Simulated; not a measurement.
## PtSe$_{2}$: geometry relaxation

System: PtSe$_{2}$ (3 atoms in the cell).
Method: DFT PBE, scalar-relativistic, plane waves, PAW, no spin polarisation.

The structure derives from an entry of the Crystallography Open Database. It belongs to a series of runs on one base structure; here: relaxed again at 9 GPa on a finer mesh.

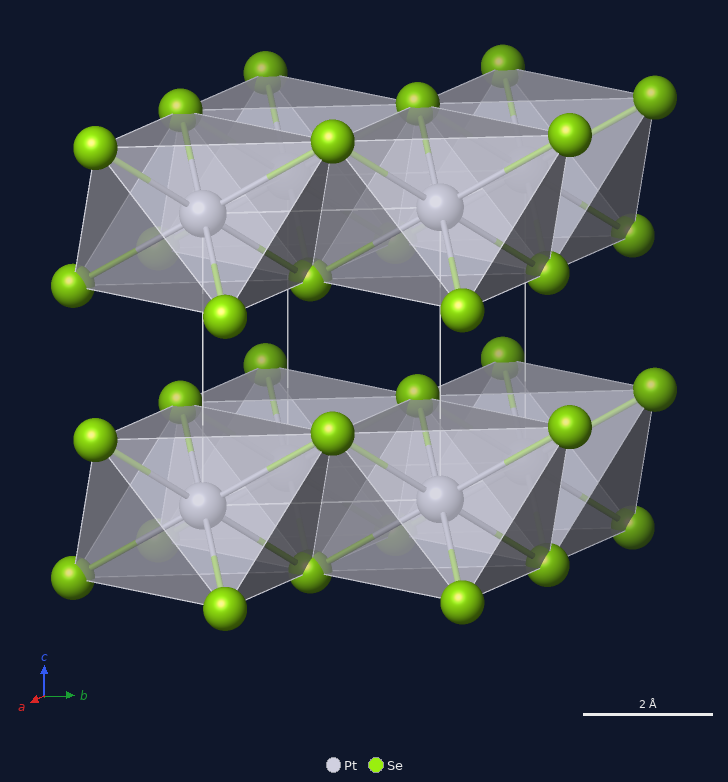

Figure 1. The structure as given in the input (polyhedral view of the cell of the calculation, seen slightly off an axis; polyhedra are completed across the faces of the cell).

Input
```yaml
crystal:
  lattice:
    - [3.745631599, 0.0, 0.0]
    - [-1.8728157995, 3.243812118, 0.0]
    - [0.0, 0.0, 4.6156716848]
  atoms:
    - { symbol: Pt, position: [0.0, 0.0, 0.0] }
    - { symbol: Se, position: [0.3333333333, 0.6666666667, 0.274966103] }
    - { symbol: Se, position: [0.6666666667, 0.3333333333, 0.725033897] }
basis:
  ecutwfc: 420
kpoints:
  mp_grid: { grid: [12, 12, 10] }
hamiltonian:
  xc: pbe
scf:
  occupations: { method: fermi_dirac, width: 0.15 }
output:
  forces: true
  stress: true
  eigenvalues: true
relax:
  adjacent_minimum: "off"
  f_tol: 0.001
  max_steps: 60
  cell: { stress_tol: 0.02, p_target: 9.0 }
```

Launch command:
```bash
dft run input.yaml --threads 1 --pin off --max-ram 3072MiB --backend cpu --events-out ev --progress --plain --runs-dir out
```

Output
```
Engine: dft, aarch64-unknown-linux-gnu
Pseudopotentials: kind: paw
Pseudopotential: Pt, paw, valence charge 18, recommended cutoff 420 eV (normal), Pt.paw
Pseudopotential: Se, paw, valence charge 16, recommended cutoff 420 eV (normal), Se.paw
Functional definition: PBE
  parameter kappa = 0.804
  parameter beta = 0.06672455060314922
  exchange = pbe_x(kappa = kappa, mu = beta*pi^2/3)
  correlation = pbe_c(beta = beta)
Crystal: 3 atoms, lattice volume = 56.081 Å³
Basis set: ecut = 420 eV, 1095 PW (Γ), exchange–correlation on 54×54×64 points (8 copies of the dense FFT grid, shifted against one another)
Bands: 30, of which v1, the nominal top of the filled ones, is band 25 counted from 1 (24 counted from 0)
Symmetry: 12 space group operations
Space group: P-3m1 (ITA 164), of the structure as read, at distance tolerance 3.8e-5 Å
k-points: 162 of 1440
Non-local potential: Pt, projectors of the file, l = 0: 3, l = 1: 2, l = 2: 2, l = 3: 1
Non-local potential: Se, projectors of the file, l = 0: 2, l = 1: 2, l = 2: 3, l = 3: 1
PAW form: soft (Blöchl's): semilocal exchange-correlation on the pseudo side does not see the compensation charge
PAW one-centre angular grid: Pt, 590 points (default); XC on 64 Gauss nodes
PAW one-centre angular grid: Se, 590 points (default); XC on 64 Gauss nodes
Initial density: superposition of atomic densities (neutral atoms: chi_scale 0, normalization atom), corrected by the library's trained network
Initial wavefunctions: pseudopotential atomic-orbital guess
Functional: x = pbe(κ = 0.804, μ = 0.2195149727645171), c = pbe(β = 0.06672455060314922)
SCF iter   1: F=—  HF=-23462.156202 eV  |F-HF|=—  |Δ(HF+E_count)|=         —  Δρ=2.93e-3  dr2=3.82e-3  ethr=1.77e-3  ⟨swp⟩=5.1  Hψ=18412  notcnv=0
preconditioner: auto → LDOS  [metal: Δε(μ)=0.098 eV  Ē_g=10.309 eV  σ=0.150 eV  W_gap=0.16  n_scr=20 (ndim 8)  ℏωp=23.3 eV  f_vac=0.012  D(μ)=0.72/eV (n_scr^D=2)  β→1.0]
SCF iter   2: F=—  HF=-23462.157871 eV  |F-HF|=—  |Δ(HF+E_count)|=   1.67e-3  Δρ=1.49e-3  dr2=1.68e-3  ethr=7.64e-6  ⟨swp⟩=2.0  Hψ=8252  notcnv=0
SCF iter   3: F=—  HF=-23462.157503 eV  |F-HF|=—  |Δ(HF+E_count)|=   3.67e-4  Δρ=2.92e-4  dr2=4.47e-5  ethr=3.35e-6  ⟨swp⟩=2.0  Hψ=6424  notcnv=0
SCF iter   4: F=—  HF=-23462.157484 eV  |F-HF|=—  |Δ(HF+E_count)|=   1.95e-5  Δρ=5.29e-5  dr2=1.78e-6  ethr=8.94e-8  ⟨swp⟩=2.0  Hψ=8722  notcnv=0
SCF iter   5: F=—  HF=-23462.157484 eV  |F-HF|=—  |Δ(HF+E_count)|=   4.63e-7  Δρ=1.43e-5  dr2=1.79e-7  ethr=3.55e-9  ⟨swp⟩=2.0  Hψ=6501  notcnv=0
SCF iter   6: F=-23462.157484 eV  HF=-23462.157484 eV  |F-HF|=4.98e-10  |Δ(HF+E_count)|=   1.16e-8  Δρ=3.37e-6  dr2=6.55e-9  ethr=2.00e-10  ⟨swp⟩=4.7  Hψ=18691  notcnv=0
SCF 1 converged in 6 iterations: F = -23462.157484 eV  dr2 = 6.55e-9
  greatest PAW one-centre occupation: 1.000 electrons in one spin orbital (limit 2), on the Pt atom at site 0 (counted from 0), in its partial waves of l = 0
relax step   1: F+E_penalty+E_count = -23462.15748415 eV  Δ(F+E_penalty+E_count) = +0.000e0 eV  max|allowed force component| = 1.313e-2 eV/Å  Δτ_max = 0.0000 Å  P = +9.065 GPa  Ω = 56.081 Å³  (6 SCF iters, dr2 threshold 1.00e-7 eV, accepted)
Crystal: 3 atoms, lattice volume = 56.120 Å³
Initial density: handed on by an earlier stage of this run
Initial wavefunctions: those handed on with the density
iter 1 solved again at ethr=5.31e-8 eV; its pass at ethr=3.10e-3 eV (dr2=2.66e-5 eV) is discarded
SCF iter   1: F=—  HF=-23462.159752 eV  |F-HF|=—  |Δ(HF+E_count)|=         —  Δρ=2.79e-4  dr2=3.09e-5  ethr=5.31e-8  ⟨swp⟩=3.0  Hψ=23130  notcnv=0
preconditioner: auto → LDOS  [metal: Δε(μ)=0.085 eV  Ē_g=10.307 eV  σ=0.150 eV  W_gap=0.14  n_scr=20 (ndim 8)  ℏωp=23.2 eV  f_vac=0.010  D(μ)=0.74/eV (n_scr^D=2)  β→1.0]
SCF iter   2: F=—  HF=-23462.159740 eV  |F-HF|=—  |Δ(HF+E_count)|=   1.18e-5  Δρ=1.40e-4  dr2=2.75e-5  ethr=5.31e-8  ⟨swp⟩=2.0  Hψ=8912  notcnv=0
SCF iter   3: F=—  HF=-23462.159732 eV  |F-HF|=—  |Δ(HF+E_count)|=   7.79e-6  Δρ=2.62e-5  dr2=4.50e-7  ethr=5.31e-8  ⟨swp⟩=2.0  Hψ=6344  notcnv=0
SCF iter   4: F=-23462.159732 eV  HF=-23462.159732 eV  |F-HF|=9.76e-9  |Δ(HF+E_count)|=   7.06e-8  Δρ=6.28e-6  dr2=1.67e-8  ethr=2.14e-10  ⟨swp⟩=5.0  Hψ=20899  notcnv=0
SCF 2 converged in 4 iterations: F = -23462.159732 eV  dr2 = 1.67e-8
relax step   2: F+E_penalty+E_count = -23462.15973226 eV  Δ(F+E_penalty+E_count) = -2.248e-3 eV  max|allowed force component| = 1.299e-2 eV/Å  Δτ_max = 0.0015 Å  P = +8.973 GPa  Ω = 56.120 Å³  energy of the carried Pulay correction = -8.566e-6 eV  (4 SCF iters, dr2 threshold 1.07e-7 eV, accepted)
Crystal: 3 atoms, lattice volume = 56.153 Å³
iter 1 solved again at ethr=2.14e-8 eV; its pass at ethr=3.10e-3 eV (dr2=1.07e-5 eV) is discarded
SCF iter   1: F=—  HF=-23462.161630 eV  |F-HF|=—  |Δ(HF+E_count)|=         —  Δρ=1.32e-4  dr2=1.02e-5  ethr=2.14e-8  ⟨swp⟩=2.0  Hψ=21676  notcnv=0
preconditioner: auto → LDOS  [metal: Δε(μ)=0.085 eV  Ē_g=10.306 eV  σ=0.150 eV  W_gap=0.14  n_scr=20 (ndim 8)  ℏωp=23.2 eV  f_vac=0.010  D(μ)=0.74/eV (n_scr^D=2)  β→1.0]
SCF iter   2: F=—  HF=-23462.161617 eV  |F-HF|=—  |Δ(HF+E_count)|=   1.26e-5  Δρ=8.91e-5  dr2=1.03e-5  ethr=2.05e-8  ⟨swp⟩=2.0  Hψ=8208  notcnv=0
SCF iter   3: F=—  HF=-23462.161615 eV  |F-HF|=—  |Δ(HF+E_count)|=   2.63e-6  Δρ=9.74e-6  dr2=1.19e-7  ethr=2.05e-8  ⟨swp⟩=2.0  Hψ=6342  notcnv=0
SCF iter   4: F=-23462.161615 eV  HF=-23462.161615 eV  |F-HF|=6.51e-9  |Δ(HF+E_count)|=   3.79e-8  Δρ=3.38e-6  dr2=7.97e-9  ethr=2.11e-11  ⟨swp⟩=3.0  Hψ=20286  notcnv=0
SCF 3 converged in 4 iterations: F = -23462.161615 eV  dr2 = 7.97e-9
relax step   3: F+E_penalty+E_count = -23462.16161460 eV  Δ(F+E_penalty+E_count) = -1.882e-3 eV  max|allowed force component| = 3.579e-3 eV/Å  Δτ_max = 0.0017 Å  P = +8.969 GPa  Ω = 56.153 Å³  energy of the carried Pulay correction = -1.596e-5 eV  (4 SCF iters, dr2 threshold 1.06e-8 eV, accepted)
Crystal: 3 atoms, lattice volume = 56.125 Å³
iter 1 solved again at ethr=2.25e-9 eV; its pass at ethr=3.10e-3 eV (dr2=1.12e-6 eV) is discarded
SCF iter   1: F=—  HF=-23462.160055 eV  |F-HF|=—  |Δ(HF+E_count)|=         —  Δρ=4.44e-5  dr2=7.70e-7  ethr=2.25e-9  ⟨swp⟩=2.8  Hψ=22149  notcnv=0
preconditioner: auto → LDOS  [metal: Δε(μ)=0.085 eV  Ē_g=10.308 eV  σ=0.150 eV  W_gap=0.14  n_scr=20 (ndim 8)  ℏωp=23.2 eV  f_vac=0.010  D(μ)=0.74/eV (n_scr^D=2)  β→1.0]
SCF iter   2: F=—  HF=-23462.160041 eV  |F-HF|=—  |Δ(HF+E_count)|=   1.43e-5  Δρ=2.45e-5  dr2=7.16e-7  ethr=1.54e-9  ⟨swp⟩=2.0  Hψ=8425  notcnv=0
SCF iter   3: F=—  HF=-23462.160041 eV  |F-HF|=—  |Δ(HF+E_count)|=   2.12e-7  Δρ=3.70e-6  dr2=7.64e-9  ethr=1.43e-9  ⟨swp⟩=2.0  Hψ=6395  notcnv=0
SCF iter   4: F=-23462.160041 eV  HF=-23462.160041 eV  |F-HF|=3.64e-12  |Δ(HF+E_count)|=  2.51e-10  Δρ=8.30e-7  dr2=2.47e-10  ethr=5.56e-12  ⟨swp⟩=4.0  Hψ=17284  notcnv=0
SCF 4 converged in 4 iterations: F = -23462.160041 eV  dr2 = 2.47e-10
relax step   4: F+E_penalty+E_count = -23462.16004061 eV  Δ(F+E_penalty+E_count) = +1.574e-3 eV  max|allowed force component| = 5.978e-4 eV/Å  Δτ_max = 0.0006 Å  P = +9.010 GPa  Ω = 56.125 Å³  energy of the carried Pulay correction = -9.728e-6 eV  (4 SCF iters, dr2 threshold 2.78e-9 eV, accepted)
Initial wavefunctions: pseudopotential atomic-orbital guess (no wavefunctions were taken with the density)
iter 1 solved again at ethr=8.31e-8 eV; its pass at ethr=3.10e-3 eV (dr2=4.16e-5 eV) is discarded
SCF iter   1: F=—  HF=-23462.159952 eV  |F-HF|=—  |Δ(HF+E_count)|=         —  Δρ=1.34e-4  dr2=2.10e-7  ethr=8.31e-8  ⟨swp⟩=3.0  Hψ=30541  notcnv=0
SCF iter   2: F=—  HF=-23462.160047 eV  |F-HF|=—  |Δ(HF+E_count)|=   9.55e-5  Δρ=1.53e-6  dr2=8.70e-10  ethr=4.20e-10  ⟨swp⟩=2.0  Hψ=8439  notcnv=0
preconditioner: auto → Kerker (q_TF=auto, 2.676 Å⁻¹)  [metal: Δε(μ)=0.085 eV  Ē_g=10.308 eV  σ=0.150 eV  W_gap=0.14  n_scr=20 (ndim 8)  ℏωp=23.2 eV  f_vac=0.010  D(μ)=0.74/eV (n_scr^D=2)  β→0.5]
SCF iter   3: F=—  HF=-23462.160047 eV  |F-HF|=—  |Δ(HF+E_count)|=  2.33e-10  Δρ=5.35e-7  dr2=1.21e-10  ethr=1.00e-12  ⟨swp⟩=7.1  Hψ=27626  notcnv=0
SCF iter   4: F=—  HF=-23462.160047 eV  |F-HF|=—  |Δ(HF+E_count)|=  3.27e-10  Δρ=1.77e-7  dr2=3.90e-11  ethr=1.00e-12  ⟨swp⟩=1.0  Hψ=4861  notcnv=0
SCF iter   5: F=—  HF=-23462.160047 eV  |F-HF|=—  |Δ(HF+E_count)|=  7.28e-12  Δρ=7.87e-8  dr2=6.39e-12  ethr=1.00e-12  ⟨swp⟩=1.0  Hψ=4860  notcnv=0
SCF iter   6: F=-23462.160047 eV  HF=-23462.160047 eV  |F-HF|=0.00e0  |Δ(HF+E_count)|=  7.28e-12  Δρ=2.07e-8  dr2=3.18e-13  ethr=1.00e-12  ⟨swp⟩=5.0  Hψ=19123  notcnv=0
SCF 5 converged in 6 iterations: F = -23462.160047 eV  dr2 = 3.18e-13
relax step   5: F+E_penalty+E_count = -23462.16004734 eV  Δ(F+E_penalty+E_count) = -6.731e-6 eV  max|allowed force component| = 6.030e-4 eV/Å  Δτ_max = 0.0000 Å  P = +9.009 GPa  Ω = 56.125 Å³  stress off target by 1.15e-2 GPa  SCF on the basis re-selected at this cell (its energy is not comparable with the rows above)  (6 SCF iters)
```

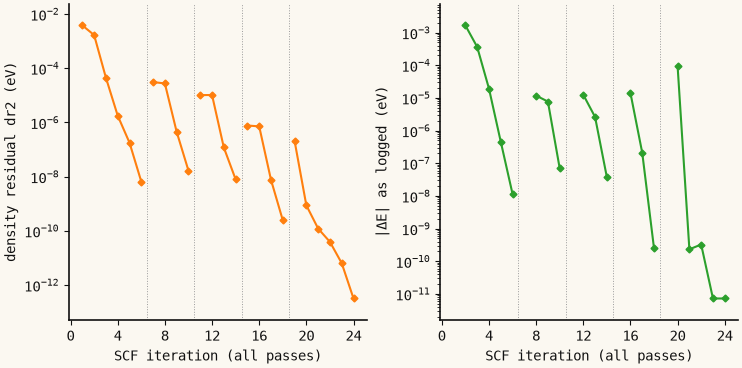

Figure 2. Convergence of the self-consistent field: density residual dr2 and size of the energy change against the SCF iteration. The dotted lines part the SCF passes of the relaxation: geometry steps, rejected trials and re-solves on a re-selected basis. The 5 passes take 4 to 6 iterations each, 24 in all.

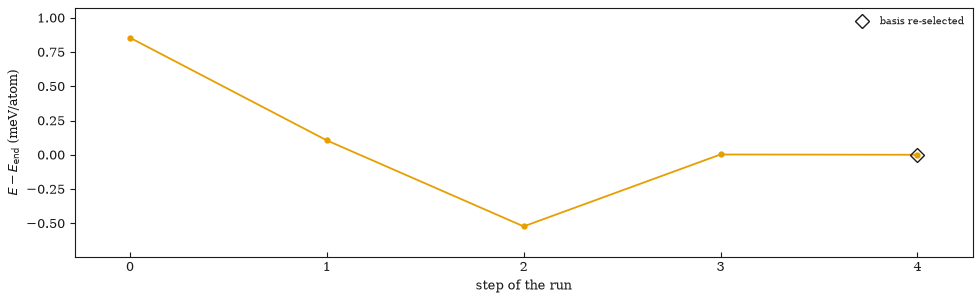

Figure 3. Progress of the relaxation, step by step (the first geometry is step 0 here and step 1 in the log). The atoms keep their places relative to the cell (all moves are under 0.005 Å). The volume changes by +0.1 %, with a = b 3.746 → 3.743 Å (−0.1 %), c 4.616 → 4.627 Å (+0.2 %). The space group stays P-3m1 (No. 164). After 3 geometry steps the energy has fallen by 0.9 meV per atom. With the target pressure of 9 GPa, the enthalpy E + pV changes by next to nothing (0.0 meV per atom). The largest force component goes from 0.013 to 0.0006 eV/Å. Pressure: 9.07 GPa at the start and 9.01 GPa at the end. A last SCF at the same geometry on a re-selected plane-wave basis shifts the energy by next to nothing (0.0 meV per atom).

```
basis re-selected at this cell: Δ(F+E_penalty+E_count) = -6.731e-6 eV, ΔP = -0.000 GPa vs the last step (what re-selecting the basis moved, of the pressure what is left beyond the Pulay correction that the steps carried, after the strain that the cell walked since its last selection, with what the two solves' SCF thresholds leave and, on support functions, any second-order correction that the steps lacked; it is no measure of the basis error at this ecutwfc). This SCF's stress stands 1.15e-2 GPa from its target on what of the cell is left free (relax.cell.stress_tol is 2.00e-2 GPa) and its largest allowed force component is 6.03e-4 eV/Å (relax.f_tol is 1.00e-3 eV/Å): within both
SCF converged after 6 iterations
Free energy (F): -23462.160047 eV
Harris-Foulkes:  -23462.160047 eV  (|F-HF|=0.00e0)
Internal energy: -23462.102617 eV  (E = F + TS)
E sigma→0 (E₀):  -23462.131332 eV
Entropy (-TS):   -0.057431 eV (-19.144 meV/atom)
Fermi energy:    14.724622 eV
--- Per-component energies (eV) ---
  E_band       = -885.602514
  E_kinetic    = 877.235368
  E_local      = -6181.326705  (includes V_loc(G=0)·N_el)
  E_nonlocal   = -989.657499
  E_hartree    = 2881.942267
  E_xc         = -471.866284
  E_vxc        = -501.575926  (∫ρ·V_xc dr)
  E_paw        = -13278.407500  (= ΣΔE_a)
  E_vpaw       = 145.838714  (= ΣTr[D̂ρ^β])
  E_aug_tail   = -0.001017  (compensation charges beyond the density's cutoff)
  E_ewald      = -6300.021246
  E_smearing   = -0.057431  (= −TS)
  E_closure    = 0.000000  (closes the sum)
  Σ components = -23462.160047   (vs F -23462.160047, Δ=0.00e0)
--- Forces (eV/Å), atoms counted from 1 ---
  atom   1  Pt     0.00000000     0.00000000     0.00000000
  atom   2  Se     0.00000000     0.00000000     0.00060302
  atom   3  Se    -0.00000000    -0.00000000    -0.00060302
  max |Σ_I F_I| component: 0.00e0 eV/Å
--- Stress (GPa, compression-positive) ---
        9.011529       0.000000      -0.000000
        0.000000       9.011529       0.000000
       -0.000000       0.000000       9.005108
  P = ⅓ Tr σ = 9.0094 GPa (90.094 kbar)
--- Band table (eV; the first three rows and the last of 162) ---
  k-point 0: bands = ["-84.5842", "-38.8427", "-38.8427", "-38.7538", "-33.8646", "-33.8646", "-33.8597", "-33.8597", "-33.8566", "-33.8566", "-33.8523", "-33.8502", "-33.8500", "-33.8500", "-1.3103", "2.3131", "7.3540", "8.3545", "8.3545", "10.9082", "10.9082", "12.2688", "13.7652", "13.7652", "15.6304", "15.6304", "15.7198", "17.9523", "19.1628", "22.0587"]
  k-point 1: bands = ["-84.5842", "-38.8427", "-38.8427", "-38.7538", "-33.8644", "-33.8644", "-33.8599", "-33.8599", "-33.8564", "-33.8564", "-33.8523", "-33.8502", "-33.8502", "-33.8502", "-1.2531", "2.1453", "7.5590", "8.3682", "8.3682", "10.8982", "10.8982", "12.2642", "13.6378", "13.6378", "15.4011", "15.8055", "15.8055", "18.0371", "19.5095", "22.0252"]
  k-point 2: bands = ["-84.5842", "-38.8427", "-38.8427", "-38.7539", "-33.8638", "-33.8638", "-33.8602", "-33.8602", "-33.8560", "-33.8560", "-33.8524", "-33.8509", "-33.8509", "-33.8501", "-1.0829", "1.7179", "8.0927", "8.4046", "8.4046", "10.8739", "10.8739", "12.2429", "13.3609", "13.3609", "14.6711", "16.2212", "16.2212", "18.3785", "20.2202", "21.9086"]
  k-point 161: bands = ["-84.5840", "-38.8495", "-38.8495", "-38.7533", "-33.8618", "-33.8612", "-33.8612", "-33.8600", "-33.8563", "-33.8549", "-33.8549", "-33.8530", "-33.8502", "-33.8502", "1.0087", "1.0087", "7.9970", "7.9970", "8.7924", "9.8903", "10.4645", "10.4645", "11.2851", "12.2213", "12.2213", "17.4897", "17.4897", "21.7225", "22.3000", "22.6831"]
--- Relaxed structure (4 steps of the walk, 4 accepted, 1 SCFs on fresh bases) ---
  F+E_penalty+E_count = -23462.16004734 eV   max|allowed force component| = 6.030e-4 eV/Å   (the final SCF, on the basis selected at the relaxed cell)
  cell:  # Å, volume = 56.1250 Å³
    - [3.742587987600882, 8.54367354532374e-33, -7.68494190815441e-19]
    - [-1.871293993800441, 3.241176273160843, 3.842470954077196e-19]
    - [-9.470010017538028e-19, 1.2386128158579182e-32, 4.626809316798703]
  atoms:
    - { symbol: Pt, position: [2.0685195279478103e-35, 1.2884641025998409e-37, 3.1319448075301703e-20] }
    - { symbol: Se, position: [0.33333333333333337, 0.6666666666666667, 0.2750583367670047] }
    - { symbol: Se, position: [0.6666666666666667, 0.33333333333333337, 0.7249416632329955] }
```

Trajectory as extended XYZ (Å, eV, eV/Å), 5 frames, from step=1 to step=5
```
3
Lattice="3.7456 0.0000 0.0000 -1.8728 3.2438 0.0000 0.0000 0.0000 4.6157" Properties=species:S:1:pos:R:3:forces:R:3 step=1 energy=-23462.15748 pressure_GPa=9.07
Pt    0.0000    0.0000    0.0000    0.0000   0.0000   0.0000
Se    0.0000    2.1625    1.2692    0.0000   0.0000   0.0131
Se    1.8728    1.0813    3.3465    0.0000   0.0000  -0.0131
3
Lattice="3.7421 0.0000 0.0000 -1.8711 3.2408 0.0000 0.0000 0.0000 4.6276" Properties=species:S:1:pos:R:3:forces:R:3 step=2 energy=-23462.15973 pressure_GPa=8.97
Pt    0.0000    0.0000    0.0000    0.0000   0.0000   0.0000
Se    0.0000    2.1605    1.2739    0.0000   0.0000  -0.0130
Se    1.8711    1.0803    3.3536    0.0000   0.0000   0.0130
3
Lattice="3.7429 0.0000 0.0000 -1.8714 3.2414 0.0000 0.0000 0.0000 4.6284" Properties=species:S:1:pos:R:3:forces:R:3 step=3 energy=-23462.16162 pressure_GPa=8.97
Pt    0.0000    0.0000    0.0000    0.0000   0.0000   0.0000
Se    0.0000    2.1610    1.2725    0.0000   0.0000   0.0036
Se    1.8714    1.0805    3.3559    0.0000   0.0000  -0.0036
3
Lattice="3.7426 0.0000 0.0000 -1.8713 3.2412 0.0000 0.0000 0.0000 4.6268" Properties=species:S:1:pos:R:3:forces:R:3 step=4 energy=-23462.16004 pressure_GPa=9.01
Pt    0.0000    0.0000    0.0000    0.0000   0.0000   0.0000
Se    0.0000    2.1608    1.2726    0.0000   0.0000   0.0006
Se    1.8713    1.0804    3.3542    0.0000   0.0000  -0.0006
3
Lattice="3.7426 0.0000 0.0000 -1.8713 3.2412 0.0000 0.0000 0.0000 4.6268" Properties=species:S:1:pos:R:3:forces:R:3 step=5 energy=-23462.16005 pressure_GPa=9.01
Pt    0.0000    0.0000    0.0000    0.0000   0.0000   0.0000
Se    0.0000    2.1608    1.2726    0.0000   0.0000   0.0006
Se    1.8713    1.0804    3.3542    0.0000   0.0000  -0.0006
```

Key numbers

```json
{"quantity": "outcome", "value": "converged"}
{"quantity": "space group (tolerance 0.01 Å)", "value": "P-3m1 (164)"}
{"quantity": "electrons treated", "value": "50"}
{"quantity": "free energy", "value": "−23462.1600 eV"}
{"quantity": "Fermi energy", "value": "14.725 eV"}
{"quantity": "gap on the k-point mesh", "value": "none (metallic)"}
{"quantity": "pressure", "value": "9.01 GPa"}
{"quantity": "final volume", "value": "56.12 Å³"}
{"quantity": "largest force (length of the vector) at the end", "value": "0.001 eV/Å"}
{"quantity": "final cell", "value": "a = 3.743 Å, b = 3.743 Å, c = 4.627 Å, α = 90.00°, β = 90.00°, γ = 120.00°"}
{"quantity": "hardware", "value": "1 thread of Arm Neoverse V1, 112 GiB of memory available, shared host"}
{"quantity": "wall time", "value": "73 s"}
{"quantity": "peak memory", "value": "0.49 GiB"}
```

Notes

Results for this metal are sensitive to the k-point mesh. Spin–orbit coupling is left out, which matters for Pt. The cell was relaxed to the target pressure of the input; what is minimised is then the enthalpy E + pV.
